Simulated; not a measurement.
# Neighbours in SrPd₂, shell by shell

SrPd₂ (space group Fd3̄m, No. 227), with a = 7.857 Å. Cell and atoms were relaxed with r²SCAN.

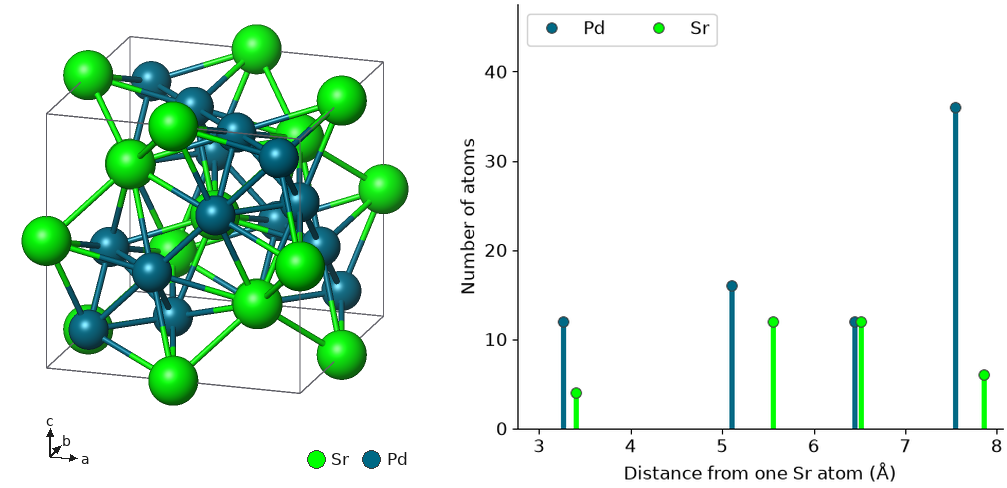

Counting outward from one Sr, the atoms come in shells: 12 Pd at 3.26 Å, 4 Sr at 3.40 Å, 16 Pd at 5.10 Å and 12 Sr at 5.56 Å. These are the distances at which a pair distribution function of the crystal peaks. The nearest other Sr atoms lie 3.40 Å away, 1.04 times as far as the first shell.

```
distance (Å)  element  atoms
       3.257       Pd     12
       3.402       Sr      4
       5.103       Pd     16
       5.556       Sr     12
       6.440       Pd     12
       6.515       Sr     12
       7.544       Pd     36
       7.857       Sr      6
```

Whether SrPd₂ takes this structure at room conditions isn't tested here.

The run (cell relaxation, r2SCAN, SrPd2, 6 atoms, k-mesh 9×9×9, cutoff 500 eV) took 1.7 min on 1 thread of Arm Neoverse V1, shared host.
